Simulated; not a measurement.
# Al5H: one candidate of a structure search

The task: take a trial cell of Al5H to zero force and stress.

Method: DFT PBE, scalar-relativistic, plane waves, PAW.

1 further run of the same task is left out (it didn't finish).

**1. The starting structure**

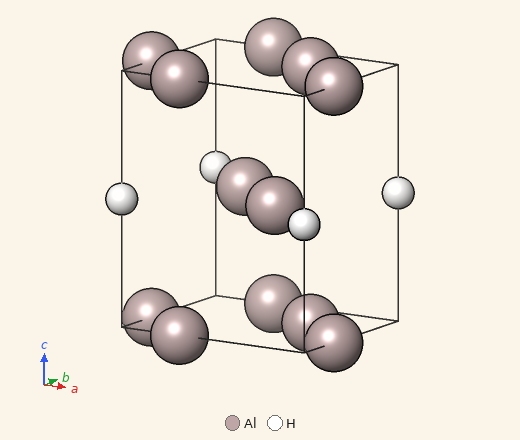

Start, viewed slightly off an axis; aluminium light grey, hydrogen white. Atoms on the faces are drawn again on the opposite ones.

As a file:

```cif
data_structure
_symmetry_space_group_name_H-M 'P 1'
_symmetry_Int_Tables_number 1
_cell_length_a 5.0875
_cell_length_b 5.0875
_cell_length_c 4.6754
_cell_angle_alpha 90.000
_cell_angle_beta 90.000
_cell_angle_gamma 120.000
_cell_volume 104.80
loop_
_atom_site_label
_atom_site_type_symbol
_atom_site_fract_x
_atom_site_fract_y
_atom_site_fract_z
_atom_site_occupancy
Al1 Al 0.66667 0.33333 0.50000 1
Al2 Al 0.31656 0.00000 0.00000 1
Al3 Al 0.68344 0.68344 0.00000 1
Al4 Al 0.00000 0.31656 0.00000 1
Al5 Al 0.33333 0.66667 0.50000 1
H1 H 0.00000 0.00000 0.50000 1
```

The cell is invented: species swapped into a database cell of Mg5Cu (P-62m, No. 189), with Al on the Mg sites and H on the Cu sites. Lengths come from tabulated atomic sizes and are only a guess.

**2. The guess as it stands, on a coarse mesh**

input.yaml reads:

```yaml
crystal:
  lattice:
    - [5.08747006, 0.0, 0.0]
    - [-2.54373503, 4.40587832, 0.0]
    - [0.0, 0.0, 4.67543217]
  atoms:
    - { symbol: Al, position: [0.66666667, 0.33333333, 0.5] }
    - { symbol: Al, position: [0.31656, 0.0, 0.0] }
    - { symbol: Al, position: [0.68344, 0.68344, 0.0] }
    - { symbol: Al, position: [0.0, 0.31656, 0.0] }
    - { symbol: Al, position: [0.33333333, 0.66666667, 0.5] }
    - { symbol: H, position: [0.0, 0.0, 0.5] }
basis:
  ecutwfc: 420
kpoints:
  mp_grid: { grid: [6, 6, 4] }
hamiltonian:
  xc: pbe
scf:
  occupations: { method: gaussian, width: 0.1 }
  lower_state_search: "off"
output:
  forces: true
  stress: true
  eigenvalues: true
```

The run is started by

```
dft run input.yaml --threads 1 --pin off --max-ram 2560MiB --backend cpu --events-out ev --progress --plain --runs-dir out
```

The log of the run, cut to the lines that bear on the results:

```text
Warning: RAYON_NUM_THREADS=1 ignored (pool sized by the plan → 1); use --threads N
[...]
Pseudopotentials: kind: paw
Pseudopotential: Al, paw, valence charge 3, recommended cutoff 420 eV (normal), Al.paw
Pseudopotential: H, paw, valence charge 1, recommended cutoff 420 eV (normal), H.paw
Functional definition: PBE
[...]
Crystal: 6 atoms, lattice volume = 104.799 Å³
Basis set: ecut = 420 eV, 2085 PW (Γ), exchange–correlation on 72×72×64 points (8 copies of the dense FFT grid, shifted against one another)
Bands: 14, of which v1, the nominal top of the filled ones, is band 8 counted from 1 (7 counted from 0)
Symmetry: 12 space group operations
Space group: P-62m (ITA 189), of the structure as read, at distance tolerance 4.7e-5 Å
k-points: 21 of 144 (time reversal used)
[...]
SCF iter   1: F=—  HF=-2701.443234 eV  |F-HF|=—  |Δ(HF+E_count)|=         —  Δρ=2.61e-3  dr2=1.09e-2  ethr=1.77e-3  ⟨swp⟩=7.0  Hψ=2101  notcnv=0
[...]
SCF iter   6: F=-2701.441106 eV  HF=-2701.441106 eV  |F-HF|=5.55e-11  |Δ(HF+E_count)|=   1.16e-8  Δρ=6.50e-7  dr2=4.69e-10  ethr=1.37e-10  ⟨swp⟩=4.6  Hψ=1240  notcnv=0
[...]
SCF converged after 6 iterations
Free energy (F): -2701.441106 eV
[...]
E sigma→0 (E₀):  -2701.437777 eV
Entropy (-TS):   -0.006658 eV (-1.110 meV/atom)
Fermi energy:    5.730505 eV
[...]
--- Forces (eV/Å), atoms counted from 1 ---
  atom   1  Al    -0.00000000     0.00000000     0.00000000
  atom   2  Al     0.24256898     0.00000000     0.00000000
  atom   3  Al    -0.12128449    -0.21007090     0.00000000
  atom   4  Al    -0.12128449     0.21007090     0.00000000
  atom   5  Al     0.00000000    -0.00000000     0.00000000
  atom   6  H     -0.00000000    -0.00000000     0.00000000
[...]
--- Stress (GPa, compression-positive) ---
       -7.500178       0.000000       0.000000
        0.000000      -7.500178       0.000000
        0.000000       0.000000      -6.728534
  P = ⅓ Tr σ = -7.2430 GPa (-72.430 kbar)
--- Band table (eV; the first three rows and the last of 21) ---
  k-point 0: bands = ["-4.2401", "2.2557", "2.4275", "2.5960", "2.8426", "2.9725", "2.9725", "3.9624", "3.9624", "7.7220", "8.3624", "8.8667", "8.8667", "9.2944"]
[...]
```

Wall time 2.8 s (1 thread of Arm Neoverse V1, shared host); peak memory 0.28 GiB.

Read-out: pressure -7.2 GPa, largest force 0.24 eV/Å, gap on this mesh none (metal). A cheap, loose relaxation comes first.

**3. Coarse relaxation**

input.yaml, as its differences from that of step 2:

```diff
@@ -25 +25,6 @@
   eigenvalues: true
+relax:
+  adjacent_minimum: "off"
+  f_tol: 0.04
+  max_steps: 70
+  cell: { stress_tol: 0.4 }
```

The run is started by

```
dft run input.yaml --threads 1 --pin off --max-ram 2560MiB --backend cpu --events-out ev --progress --plain --runs-dir out
```

The log of the run:

```text
Warning: RAYON_NUM_THREADS=1 ignored (pool sized by the plan → 1); use --threads N
Engine: dft, aarch64-unknown-linux-gnu
[... 4 set-up lines as earlier in the session ...]
  parameter kappa = 0.804
  parameter beta = 0.06672455060314922
  exchange = pbe_x(kappa = kappa, mu = beta*pi^2/3)
  correlation = pbe_c(beta = beta)
Crystal: 6 atoms, lattice volume = 104.799 Å³
Basis set: ecut = 420 eV, 2085 PW (Γ), exchange–correlation on 72×72×64 points (8 copies of the dense FFT grid, shifted against one another)
Bands: 14, of which v1, the nominal top of the filled ones, is band 8 counted from 1 (7 counted from 0)
[... 2 set-up lines as earlier in the session ...]
k-points: 21 of 144 (time reversal used)
Non-local potential: Al, projectors of the file, l = 0: 2, l = 1: 2, l = 2: 1
Non-local potential: H, projectors of the file, l = 0: 2, l = 1: 1
PAW form: soft (Blöchl's): semilocal exchange-correlation on the pseudo side does not see the compensation charge
PAW one-centre angular grid: Al, 110 points (default); XC on 64 Gauss nodes
PAW one-centre angular grid: H, 110 points (default); XC on 64 Gauss nodes
Initial density: superposition of atomic densities (neutral atoms: chi_scale 0, normalization atom), corrected by the library's trained network
Initial wavefunctions: pseudopotential atomic-orbital guess
Functional: x = pbe(κ = 0.804, μ = 0.2195149727645171), c = pbe(β = 0.06672455060314922)
SCF iter   1: F=—  HF=-2701.443234 eV  |F-HF|=—  |Δ(HF+E_count)|=         —  Δρ=2.61e-3  dr2=1.09e-2  ethr=1.77e-3  ⟨swp⟩=7.0  Hψ=2101  notcnv=0
preconditioner: auto → Resta (q_TF=auto, 1.995 Å⁻¹)  ε∞=6.3  [insulator: Δε(μ)=0.183 eV  Ē_g=6.279 eV  σ=0.100 eV  W_gap=0.69  n_scr=20 (ndim 8)  ℏωp=14.5 eV  f_vac=0.000  D(μ)=1.27/eV (n_scr^D=8)  ε∞_Penn≈6.3]
SCF iter   2: F=—  HF=-2701.441189 eV  |F-HF|=—  |Δ(HF+E_count)|=   2.05e-3  Δρ=9.60e-4  dr2=1.42e-3  ethr=6.81e-5  ⟨swp⟩=1.0  Hψ=462  notcnv=0
SCF iter   3: F=—  HF=-2701.441011 eV  |F-HF|=—  |Δ(HF+E_count)|=   1.78e-4  Δρ=2.95e-4  dr2=8.35e-5  ethr=8.90e-6  ⟨swp⟩=2.1  Hψ=341  notcnv=0
SCF iter   4: F=—  HF=-2701.441106 eV  |F-HF|=—  |Δ(HF+E_count)|=   9.42e-5  Δρ=1.97e-5  dr2=7.85e-7  ethr=5.22e-7  ⟨swp⟩=2.0  Hψ=409  notcnv=0
iter 5 did not close the SCF: its close was put off for the readings that it lacked (scf_convergence_deferred on its scf_iter line)
SCF iter   5: F=-2701.441106 eV  HF=-2701.441106 eV  |F-HF|=1.01e-8  |Δ(HF+E_count)|=   9.61e-8  Δρ=5.19e-6  dr2=2.19e-8  ethr=4.91e-9  ⟨swp⟩=2.6  Hψ=427  notcnv=0
SCF iter   6: F=-2701.441106 eV  HF=-2701.441106 eV  |F-HF|=5.68e-11  |Δ(HF+E_count)|=   1.16e-8  Δρ=6.50e-7  dr2=4.69e-10  ethr=1.37e-10  ⟨swp⟩=4.6  Hψ=1242  notcnv=0
SCF 1 converged in 6 iterations: F = -2701.441106 eV  dr2 = 4.69e-10
relax step   1: F+E_penalty+E_count = -2701.44110553 eV  Δ(F+E_penalty+E_count) = +0.000e0 eV  max|allowed force component| = 2.426e-1 eV/Å  Δτ_max = 0.0000 Å  P = -7.243 GPa  Ω = 104.799 Å³  (6 SCF iters, dr2 threshold 1.00e-7 eV, accepted)
Crystal: 6 atoms, lattice volume = 91.416 Å³
Basis set: ecut = 420 eV, 1749 PW (Γ), exchange–correlation on 72×72×64 points (8 copies of the dense FFT grid, shifted against one another)
Initial density: handed on by an earlier stage of this run
Initial wavefunctions: those handed on with the density
iter 1 solved again at ethr=4.04e-4 eV; its pass at ethr=3.10e-3 eV (dr2=6.46e-2 eV) is discarded
SCF iter   1: F=—  HF=-2701.824950 eV  |F-HF|=—  |Δ(HF+E_count)|=         —  Δρ=5.38e-3  dr2=6.63e-2  ethr=4.04e-4  ⟨swp⟩=1.0  Hψ=2439  notcnv=0
preconditioner: auto → none  [insulator: Δε(μ)=0.324 eV  Ē_g=6.882 eV  σ=0.100 eV  W_gap=0.61  n_scr=8 (ndim 8)  ℏωp=15.5 eV  f_vac=0.000  D(μ)=1.27/eV (n_scr^D=8)  ε∞_Penn≈6.1]
SCF iter   2: F=—  HF=-2701.802961 eV  |F-HF|=—  |Δ(HF+E_count)|=   2.20e-2  Δρ=3.16e-3  dr2=1.29e-2  ethr=4.04e-4  ⟨swp⟩=2.3  Hψ=539  notcnv=0
SCF iter   3: F=—  HF=-2701.798783 eV  |F-HF|=—  |Δ(HF+E_count)|=   4.18e-3  Δρ=1.12e-3  dr2=1.18e-3  ethr=8.06e-5  ⟨swp⟩=2.2  Hψ=434  notcnv=0
SCF iter   4: F=—  HF=-2701.797825 eV  |F-HF|=—  |Δ(HF+E_count)|=   9.58e-4  Δρ=2.25e-4  dr2=5.72e-5  ethr=7.36e-6  ⟨swp⟩=1.0  Hψ=329  notcnv=0
SCF iter   5: F=—  HF=-2701.797950 eV  |F-HF|=—  |Δ(HF+E_count)|=   1.25e-4  Δρ=2.63e-5  dr2=8.68e-7  ethr=3.58e-7  ⟨swp⟩=2.0  Hψ=447  notcnv=0
SCF iter   6: F=-2701.797950 eV  HF=-2701.797950 eV  |F-HF|=1.38e-7  |Δ(HF+E_count)|=   2.14e-7  Δρ=7.10e-6  dr2=1.70e-7  ethr=3.75e-9  ⟨swp⟩=5.9  Hψ=1449  notcnv=0
SCF 2 converged in 6 iterations: F = -2701.797950 eV  dr2 = 1.70e-7
relax step   2: F+E_penalty+E_count = -2701.79794953 eV  Δ(F+E_penalty+E_count) = -3.568e-1 eV  max|allowed force component| = 1.287e-1 eV/Å  Δτ_max = 0.0511 Å  P = +0.255 GPa  Ω = 91.416 Å³  energy of the carried Pulay correction = +5.212e-3 eV  (6 SCF iters, dr2 threshold 6.00e-7 eV, accepted)
Crystal: 6 atoms, lattice volume = 91.773 Å³
iter 1 solved again at ethr=1.17e-5 eV; its pass at ethr=3.10e-3 eV (dr2=1.87e-3 eV) is discarded
SCF iter   1: F=—  HF=-2701.800966 eV  |F-HF|=—  |Δ(HF+E_count)|=         —  Δρ=8.96e-4  dr2=2.01e-3  ethr=1.17e-5  ⟨swp⟩=1.3  Hψ=2068  notcnv=0
preconditioner: auto → none  [insulator: Δε(μ)=0.119 eV  Ē_g=6.861 eV  σ=0.100 eV  W_gap=0.60  n_scr=8 (ndim 8)  ℏωp=15.5 eV  f_vac=0.000  D(μ)=1.15/eV (n_scr^D=8)  ε∞_Penn≈6.1]
SCF iter   2: F=—  HF=-2701.800360 eV  |F-HF|=—  |Δ(HF+E_count)|=   6.06e-4  Δρ=3.49e-4  dr2=1.94e-4  ethr=1.17e-5  ⟨swp⟩=2.2  Hψ=441  notcnv=0
SCF iter   3: F=—  HF=-2701.800448 eV  |F-HF|=—  |Δ(HF+E_count)|=   8.83e-5  Δρ=1.29e-4  dr2=1.43e-5  ethr=1.21e-6  ⟨swp⟩=2.6  Hψ=422  notcnv=0
SCF iter   4: F=—  HF=-2701.800445 eV  |F-HF|=—  |Δ(HF+E_count)|=   2.71e-6  Δρ=4.73e-5  dr2=1.75e-6  ethr=8.94e-8  ⟨swp⟩=1.0  Hψ=301  notcnv=0
SCF iter   5: F=-2701.800445 eV  HF=-2701.800445 eV  |F-HF|=1.57e-7  |Δ(HF+E_count)|=   2.29e-7  Δρ=9.07e-6  dr2=2.04e-7  ethr=3.75e-9  ⟨swp⟩=5.2  Hψ=1424  notcnv=0
SCF 3 converged in 5 iterations: F = -2701.800445 eV  dr2 = 2.04e-7
relax step   3: F+E_penalty+E_count = -2701.80044501 eV  Δ(F+E_penalty+E_count) = -2.495e-3 eV  max|allowed force component| = 3.024e-2 eV/Å  Δτ_max = 0.0168 Å  P = -0.093 GPa  Ω = 91.773 Å³  energy of the carried Pulay correction = +5.064e-3 eV  (5 SCF iters, dr2 threshold 6.00e-7 eV, accepted)
Initial wavefunctions: pseudopotential atomic-orbital guess (no wavefunctions were taken with the density)
iter 1 solved again at ethr=8.25e-8 eV; its pass at ethr=3.10e-3 eV (dr2=1.32e-5 eV) is discarded
SCF iter   1: F=—  HF=-2701.797206 eV  |F-HF|=—  |Δ(HF+E_count)|=         —  Δρ=1.19e-4  dr2=1.46e-6  ethr=8.25e-8  ⟨swp⟩=3.0  Hψ=2877  notcnv=0
preconditioner: auto → none  [insulator: Δε(μ)=0.112 eV  Ē_g=6.861 eV  σ=0.100 eV  W_gap=0.57  n_scr=8 (ndim 8)  ℏωp=15.5 eV  f_vac=0.000  D(μ)=1.18/eV (n_scr^D=8)  ε∞_Penn≈6.1]
SCF iter   2: F=—  HF=-2701.797356 eV  |F-HF|=—  |Δ(HF+E_count)|=   1.50e-4  Δρ=5.93e-5  dr2=3.08e-7  ethr=9.10e-9  ⟨swp⟩=2.4  Hψ=465  notcnv=0
SCF iter   3: F=—  HF=-2701.797360 eV  |F-HF|=—  |Δ(HF+E_count)|=   3.52e-6  Δρ=1.25e-5  dr2=1.20e-7  ethr=1.93e-9  ⟨swp⟩=2.0  Hψ=454  notcnv=0
SCF iter   4: F=-2701.797360 eV  HF=-2701.797360 eV  |F-HF|=2.12e-9  |Δ(HF+E_count)|=   8.23e-8  Δρ=1.58e-6  dr2=7.30e-10  ethr=2.40e-11  ⟨swp⟩=3.6  Hψ=1315  notcnv=0
SCF 4 converged in 4 iterations: F = -2701.797360 eV  dr2 = 7.30e-10
relax step   4: F+E_penalty+E_count = -2701.79735996 eV  Δ(F+E_penalty+E_count) = +3.085e-3 eV  max|allowed force component| = 2.975e-2 eV/Å  Δτ_max = 0.0000 Å  P = -0.143 GPa  Ω = 91.773 Å³  stress off target by 3.98e-1 GPa  SCF on the basis re-selected at this cell (its energy is not comparable with the rows above)  (4 SCF iters)
basis re-selected at this cell: Δ(F+E_penalty+E_count) = +3.085e-3 eV, ΔP = -0.050 GPa vs the last step (what re-selecting the basis moved, of the pressure what is left beyond the Pulay correction that the steps carried, after the strain that the cell walked since its last selection, with what the two solves' SCF thresholds leave and, on support functions, any second-order correction that the steps lacked; it is no measure of the basis error at this ecutwfc). This SCF's stress stands 3.98e-1 GPa from its target on what of the cell is left free (relax.cell.stress_tol is 4.00e-1 GPa) and its largest allowed force component is 2.98e-2 eV/Å (relax.f_tol is 4.00e-2 eV/Å): within both
SCF converged after 4 iterations
Free energy (F): -2701.797360 eV
Harris-Foulkes:  -2701.797360 eV  (|F-HF|=2.12e-9)
Internal energy: -2701.791461 eV  (E = F + TS)
E sigma→0 (E₀):  -2701.794411 eV
Entropy (-TS):   -0.005899 eV (-0.983 meV/atom)
Fermi energy:    7.020141 eV
--- Per-component energies (eV) ---
  E_band       = 41.852625
  E_kinetic    = 123.352521
  E_local      = 32.025094  (includes V_loc(G=0)·N_el)
  E_nonlocal   = 53.645829
  E_hartree    = 2.772914
  E_xc         = -205.712299
  E_vxc        = -153.845068  (∫ρ·V_xc dr)
  E_paw        = -2337.159420  (= ΣΔE_a)
  E_vpaw       = -18.870598  (= ΣTr[D̂ρ^β])
  E_aug_tail   = -0.000957  (compensation charges beyond the density's cutoff)
  E_ewald      = -370.715143
  E_smearing   = -0.005899  (= −TS)
  E_closure    = -0.000000  (closes the sum)
  Σ components = -2701.797360   (vs F -2701.797360, Δ=0.00e0)
--- Forces (eV/Å), atoms counted from 1 ---
  atom   1  Al     0.00000000    -0.00000000     0.00000000
  atom   2  Al     0.02975387    -0.00000000     0.00000000
  atom   3  Al    -0.01487693    -0.02576761     0.00000000
  atom   4  Al    -0.01487693     0.02576761     0.00000000
  atom   5  Al     0.00000000     0.00000000     0.00000000
  atom   6  H     -0.00000000     0.00000000     0.00000000
  max |Σ_I F_I| component: 3.05e-17 eV/Å
--- Stress (GPa, compression-positive) ---
       -0.015332       0.000000       0.000000
        0.000000      -0.015332       0.000000
        0.000000       0.000000      -0.398406
  P = ⅓ Tr σ = -0.1430 GPa (-1.430 kbar)
--- Band table (eV; the first three rows and the last of 21) ---
  k-point 0: bands = ["-3.8792", "3.1056", "3.2399", "3.6146", "3.8748", "4.0162", "4.0162", "5.1525", "5.1525", "9.2640", "9.6839", "10.2662", "10.2662", "10.8337"]
  k-point 1: bands = ["-3.4417", "0.1819", "3.9864", "4.2759", "4.4259", "4.4259", "5.5095", "5.5095", "6.4534", "7.7935", "7.9438", "7.9438", "8.1609", "9.2637"]
  k-point 2: bands = ["-2.4278", "-1.6936", "4.6317", "5.3660", "5.5325", "5.5325", "5.5362", "5.5653", "5.5653", "6.3783", "6.7032", "6.7032", "7.7433", "7.7433"]
  k-point 20: bands = ["0.0999", "0.0999", "0.7960", "0.8035", "0.8035", "1.4686", "7.4706", "8.1630", "8.3623", "8.3623", "9.7644", "9.7644", "13.2637", "13.6972"]
--- Relaxed structure (3 steps of the walk, 3 accepted, 1 SCFs on fresh bases) ---
  F+E_penalty+E_count = -2701.79735996 eV   max|allowed force component| = 2.975e-2 eV/Å   (the final SCF, on the basis selected at the relaxed cell)
  cell:  # Å, volume = 91.7728 Å³
    - [4.841327262497045, 0.0, 0.0]
    - [-2.4206636312485226, 4.1927123973566145, 0.0]
    - [0.0, 0.0, 4.521210147704931]
  atoms:
    - { symbol: Al, position: [0.6666666666666666, 0.33333333333333326, 0.4999999999999999] }
    - { symbol: Al, position: [0.3232988181896851, -2.3313459047775178e-34, 0.0] }
    - { symbol: Al, position: [0.6767011818103147, 0.6767011818103147, 0.0] }
    - { symbol: Al, position: [-2.7755575615628914e-17, 0.32329881818968503, 0.0] }
    - { symbol: Al, position: [0.33333333333333326, 0.6666666666666665, 0.4999999999999999] }
    - { symbol: H, position: [2.273197292079923e-19, -2.331345904777518e-34, 0.4999999999999999] }
```

It took 14 s on 1 thread of Arm Neoverse V1, shared host; peak memory 0.35 GiB.

Relaxation path:

```csv
step,E - E(step 1) (eV/cell),largest force component (eV/Å),pressure (GPa),volume (Å³)
1,0.0000,0.2426,-7.24,104.80
2,-0.3568,0.1287,0.26,91.42
3,-0.3593,0.0302,-0.09,91.77
4,-0.3563,0.0298,-0.14,91.77
```

Step 1 is the start. Step 4 repeats the geometry before it on a plane-wave basis chosen anew for that cell, so its energy need not be comparable with the rows above.

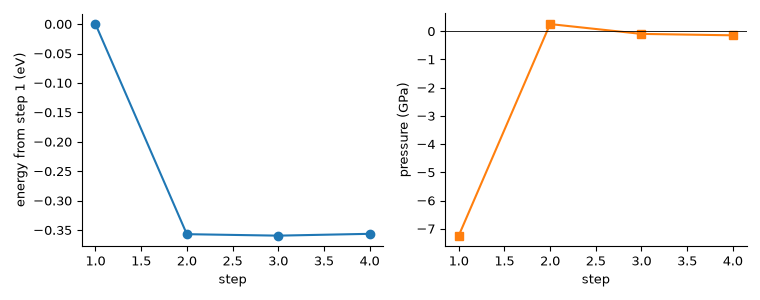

Energy and pressure along the relaxation.

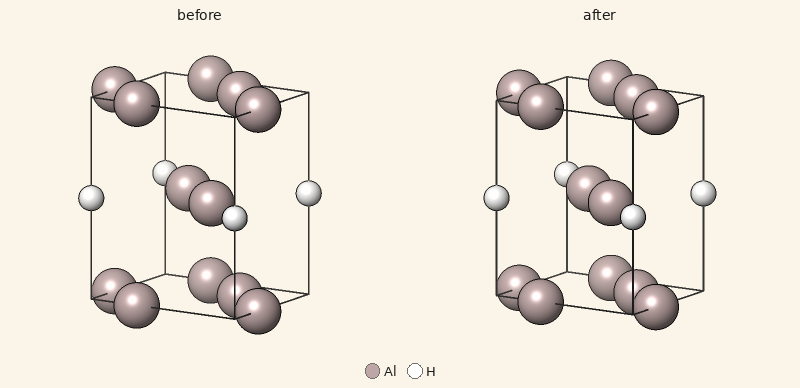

Before and after, at one scale.

|  | before | after | change |
| --- | --- | --- | --- |
| a (Å) | 5.087 | 4.841 | -4.8 % |
| b (Å) | 5.087 | 4.841 | -4.8 % |
| c (Å) | 4.675 | 4.521 | -3.3 % |
| volume (Å³/atom) | 17.47 | 15.30 | -12.4 % |
| shortest distance (Å) | 2.789 | 2.711 | -2.8 % |
| space group (0.01 Å) | P-62m | P-62m | same |

The run keeps the 12 symmetry operations of the start, so it could not have lowered the symmetry.

(Continued in part 2 of 2.)
